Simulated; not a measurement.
Run report: HgTe, single-point calculation

HgTe (F-43m, 6 atoms in the cell), computed with DFT PBE, scalar-relativistic, plane waves, PAW, no spin polarisation.

The structure derives from an entry of the Crystallography Open Database. It belongs to a series of runs on one base structure; here: the reference on a denser mesh.

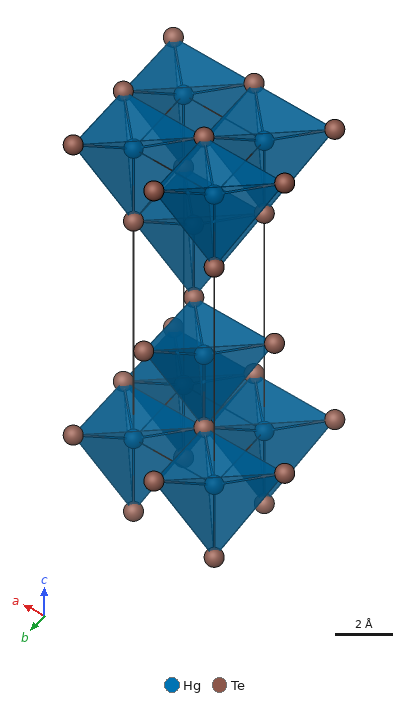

The structure (polyhedral view of the cell of the calculation, seen at an oblique angle; polyhedra are completed across the faces of the cell).

## Input file
```yaml
crystal:
  lattice:
    - [4.7042510233, 0.0, 0.0]
    - [-2.3521255117, 4.074000892, 0.0]
    - [0.0, 0.0, 11.5230146291]
  atoms:
    - { symbol: Hg, position: [0.0, 0.0, 0.0] }
    - { symbol: Te, position: [0.6666666667, 0.3333333333, 0.4166666667] }
    - { symbol: Te, position: [0.3333333333, 0.6666666667, 0.0833333333] }
    - { symbol: Hg, position: [0.3333333333, 0.6666666667, 0.3333333333] }
    - { symbol: Hg, position: [0.6666666667, 0.3333333333, 0.6666666667] }
    - { symbol: Te, position: [0.0, 1.0, 0.75] }
basis:
  ecutwfc: 420
kpoints:
  mp_grid: { grid: [21, 21, 8] }
hamiltonian:
  xc: pbe
scf:
  occupations: { method: gaussian, width: 0.1 }
output:
  forces: true
  stress: true
  eigenvalues: true
```

Run on 2 threads of Intel Xeon @ 2.50GHz (Skylake/Cascade Lake), 32 GiB of memory available, shared host.

Launch command:
```bash
dft run input.yaml --threads 2 --pin off --max-ram 5120MiB --backend cpu --events-out ev --progress --plain --runs-dir out
```

## Log
```
Engine: dft, x86_64-unknown-linux-gnu
Pseudopotentials: kind: paw
Pseudopotential: Hg, paw, valence charge 20, recommended cutoff 420 eV (normal), Hg.paw
Pseudopotential: Te, paw, valence charge 16, recommended cutoff 420 eV (normal), Te.paw
Functional definition: PBE
  parameter kappa = 0.804
  parameter beta = 0.06672455060314922
  exchange = pbe_x(kappa = kappa, mu = beta*pi^2/3)
  correlation = pbe_c(beta = beta)
Crystal: 6 atoms, lattice volume = 220.840 Å³
Basis set: ecut = 420 eV, 4341 PW (Γ), exchange–correlation on 64×64×160 points (8 copies of the dense FFT grid, shifted against one another)
Bands: 65, of which v1, the nominal top of the filled ones, is band 54 counted from 1 (53 counted from 0)
Symmetry: 18 space group operations
Space group: F-43m (ITA 216), of the structure as read, at distance tolerance 6.0e-5 Å
k-points: 351 of 3528 (time reversal used)
Non-local potential: Hg, projectors of the file, l = 0: 3, l = 1: 2, l = 2: 2, l = 3: 1
Non-local potential: Te, projectors of the file, l = 0: 2, l = 1: 2, l = 2: 2, l = 3: 2
PAW form: soft (Blöchl's): semilocal exchange-correlation on the pseudo side does not see the compensation charge
PAW one-centre angular grid: Hg, 590 points (default); XC on 64 Gauss nodes
PAW one-centre angular grid: Te, 590 points (default); XC on 64 Gauss nodes
Initial density: superposition of atomic densities (neutral atoms: chi_scale 0, normalization atom), corrected by the library's trained network
Initial wavefunctions: pseudopotential atomic-orbital guess
Functional: x = pbe(κ = 0.804, μ = 0.2195149727645171), c = pbe(β = 0.06672455060314922)
SCF iter   1: F=—  HF=-62381.247060 eV  |F-HF|=—  |Δ(HF+E_count)|=         —  Δρ=1.16e-3  dr2=6.33e-3  ethr=1.77e-3  ⟨swp⟩=6.7  Hψ=85300  notcnv=0  defer=224
preconditioner: auto → Resta (q_TF=auto, 2.422 Å⁻¹)  ε∞=4.4  [insulator: Δε(μ)=0.121 eV  Ē_g=9.991 eV  σ=0.100 eV  W_gap=0.57  n_scr=50 (ndim 8)  ℏωp=18.4 eV  f_vac=0.207  D(μ)=0.07/eV (n_scr^D=0)  ε∞_Penn≈4.4]
SCF iter   2: F=—  HF=-62381.248715 eV  |F-HF|=—  |Δ(HF+E_count)|=   1.66e-3  Δρ=7.14e-4  dr2=2.34e-3  ethr=5.86e-6  ⟨swp⟩=3.4  Hψ=41858  notcnv=0  defer=351
SCF iter   3: F=—  HF=-62381.249122 eV  |F-HF|=—  |Δ(HF+E_count)|=   4.07e-4  Δρ=2.53e-4  dr2=1.44e-4  ethr=2.17e-6  ⟨swp⟩=2.0  Hψ=30274  notcnv=0  defer=26
automatic band count: iteration 3 solves 63 bands in place of 65: the levels show a gap, and the empty bands left out lie too high to hold charge; the band table lists the bands solved (type scf.n_extra_bands for more)
SCF iter   4: F=—  HF=-62381.249240 eV  |F-HF|=—  |Δ(HF+E_count)|=   1.18e-4  Δρ=1.10e-4  dr2=4.31e-5  ethr=1.33e-7  ⟨swp⟩=2.7  Hψ=40911  notcnv=0  defer=26
SCF iter   5: F=—  HF=-62381.249424 eV  |F-HF|=—  |Δ(HF+E_count)|=   1.84e-4  Δρ=3.69e-5  dr2=6.06e-6  ethr=3.99e-8  ⟨swp⟩=2.0  Hψ=29993  notcnv=0  defer=26
SCF iter   6: F=—  HF=-62381.249438 eV  |F-HF|=—  |Δ(HF+E_count)|=   1.34e-5  Δρ=8.75e-6  dr2=1.64e-7  ethr=5.61e-9  ⟨swp⟩=2.0  Hψ=30278  notcnv=0  defer=26
SCF iter   7: F=-62381.249438 eV  HF=-62381.249438 eV  |F-HF|=8.38e-9  |Δ(HF+E_count)|=   5.09e-7  Δρ=3.00e-6  dr2=1.99e-8  ethr=9.26e-11  ⟨swp⟩=10.1  Hψ=92918  notcnv=0
SCF 1 converged in 7 iterations: F = -62381.249438 eV  dr2 = 1.99e-8
  greatest PAW one-centre occupation: 1.000 electrons in one spin orbital (limit 2), on the Hg atom at site 4 (counted from 0), in its partial waves of l = 0
SCF converged after 7 iterations
Free energy (F): -62381.249438 eV
Harris-Foulkes:  -62381.249438 eV  (|F-HF|=8.38e-9)
Internal energy: -62381.249089 eV  (E = F + TS)
E sigma→0 (E₀):  -62381.249264 eV
Entropy (-TS):   -0.000349 eV (-0.058 meV/atom)
Fermi energy:    7.489406 eV
--- Per-component energies (eV) ---
  E_band       = -2422.282340
  E_kinetic    = 2348.219606
  E_local      = -14968.235493  (includes V_loc(G=0)·N_el)
  E_nonlocal   = -713.032964
  E_hartree    = 7234.809075
  E_xc         = -1031.556676
  E_vxc        = -1095.752959  (∫ρ·V_xc dr)
  E_paw        = -43820.241832  (= ΣΔE_a)
  E_vpaw       = -2463.110023  (= ΣTr[D̂ρ^β])
  E_aug_tail   = 0.002193  (compensation charges beyond the density's cutoff)
  E_ewald      = -11431.212998
  E_smearing   = -0.000349  (= −TS)
  E_closure    = 0.000000  (closes the sum)
  Σ components = -62381.249438   (vs F -62381.249438, Δ=0.00e0)
--- Forces (eV/Å), atoms counted from 1 ---
  atom   1  Hg     0.00000000     0.00000000    -0.00000431
  atom   2  Te     0.00000000    -0.00000000     0.00000451
  atom   3  Te     0.00000000    -0.00000000     0.00000451
  atom   4  Hg    -0.00000000     0.00000000    -0.00000431
  atom   5  Hg     0.00000000     0.00000000    -0.00000431
  atom   6  Te     0.00000000    -0.00000000     0.00000451
  max |Σ_I F_I| component: 5.81e-7 eV/Å
--- Stress (GPa, compression-positive) ---
       -0.034356       0.000000       0.000000
        0.000000      -0.034356      -0.000000
        0.000000       0.000000      -0.034334
  P = ⅓ Tr σ = -0.0343 GPa (-0.343 kbar)
--- Band table (eV; the first three rows and the last of 351) ---
  k-point 0: bands = ["-107.1571", "-107.1571", "-107.1571", "-55.6133", "-55.6133", "-55.6133", "-55.6133", "-55.6133", "-55.6133", "-55.6133", "-55.6133", "-55.6133", "-29.0870", "-29.0870", "-29.0868", "-29.0868", "-29.0868", "-29.0867", "-29.0867", "-29.0867", "-29.0867", "-29.0819", "-29.0819", "-29.0819", "-29.0819", "-29.0819", "-29.0819", "-4.0045", "-3.6595", "-3.6595", "0.5183", "0.5183", "0.5183", "0.5995", "0.5995", "0.5995", "0.5995", "0.8375", "0.8375", "0.9498", "0.9498", "0.9555", "0.9555", "0.9555", "0.9555", "3.4128", "3.4128", "6.4857", "6.7574", "6.7574", "6.7574", "6.7574", "7.4020", "7.4020", "7.4020", "8.1910", "8.1910", "11.7911", "11.7911", "11.7911", "12.4909", "12.4909", "12.4909"]
  k-point 1: bands = ["-107.1571", "-107.1571", "-107.1571", "-55.6133", "-55.6133", "-55.6133", "-55.6133", "-55.6133", "-55.6133", "-55.6133", "-55.6133", "-55.6133", "-29.0870", "-29.0869", "-29.0868", "-29.0868", "-29.0868", "-29.0867", "-29.0867", "-29.0867", "-29.0867", "-29.0819", "-29.0819", "-29.0819", "-29.0819", "-29.0818", "-29.0818", "-3.9971", "-3.7180", "-3.6084", "0.5204", "0.5204", "0.5214", "0.5883", "0.5883", "0.6085", "0.6085", "0.7454", "0.9461", "0.9496", "0.9496", "0.9521", "0.9521", "0.9595", "0.9595", "3.0552", "3.8100", "6.3242", "6.6811", "6.6811", "6.8491", "6.8491", "7.3847", "7.3847", "7.5250", "8.1601", "8.2177", "11.7541", "11.8160", "11.8160", "12.4388", "12.4388", "12.5178"]
  k-point 2: bands = ["-107.1571", "-107.1571", "-107.1571", "-55.6133", "-55.6133", "-55.6133", "-55.6133", "-55.6133", "-55.6133", "-55.6133", "-55.6133", "-55.6133", "-29.0870", "-29.0869", "-29.0868", "-29.0868", "-29.0868", "-29.0867", "-29.0867", "-29.0867", "-29.0867", "-29.0819", "-29.0819", "-29.0819", "-29.0819", "-29.0818", "-29.0818", "-3.9754", "-3.7794", "-3.5685", "0.5264", "0.5264", "0.5311", "0.5753", "0.5753", "0.6149", "0.6149", "0.6720", "0.9491", "0.9491", "0.9496", "0.9496", "0.9632", "0.9632", "1.0617", "2.7552", "4.2344", "5.9756", "6.6240", "6.6240", "6.9516", "6.9516", "7.3351", "7.3351", "7.7556", "8.1333", "8.2268", "11.6877", "11.8871", "11.8871", "12.2556", "12.3564", "12.3564"]
  k-point 350: bands = ["-107.1571", "-107.1571", "-107.1571", "-55.6133", "-55.6133", "-55.6133", "-55.6133", "-55.6133", "-55.6133", "-55.6133", "-55.6133", "-55.6133", "-29.0870", "-29.0870", "-29.0870", "-29.0868", "-29.0868", "-29.0868", "-29.0866", "-29.0866", "-29.0866", "-29.0819", "-29.0819", "-29.0819", "-29.0817", "-29.0817", "-29.0817", "-3.4139", "-3.4139", "-3.4139", "0.6833", "0.6833", "0.6833", "0.7073", "0.7073", "0.7073", "0.9129", "0.9129", "0.9129", "0.9464", "0.9464", "0.9464", "1.3347", "1.3347", "1.3347", "2.5044", "2.5044", "2.5044", "5.0554", "5.0554", "5.0554", "5.7961", "5.7961", "5.7961", "9.9333", "9.9333", "9.9333", "12.0107", "12.0107", "12.0107", "12.7449", "12.7449", "12.7449"]
```

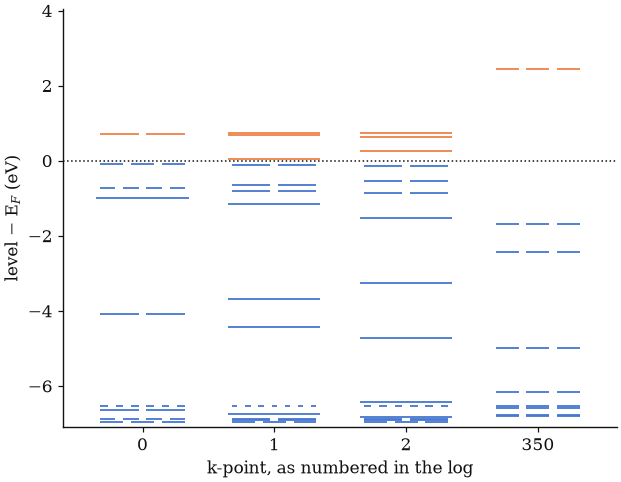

Kohn–Sham levels near the Fermi level (dotted) at the few k-points that the log prints; levels within 0.02 eV of each other stand side by side. The system is metallic on the full mesh.

## Summary

```csv
quantity,value
outcome,converged
space group (tolerance 0.01 Å),F-43m (216)
electrons treated,108
free energy,−62381.2494 eV
Fermi energy,7.489 eV
gap on the k-point mesh,none (metallic)
pressure,−0.03 GPa
largest force (length of the vector),under 0.001 eV/Å
wall time,3.1 min (CPU time 6.2 min)
peak memory,3 GiB
```

## Remarks

Spin–orbit coupling is left out, which matters for Hg.
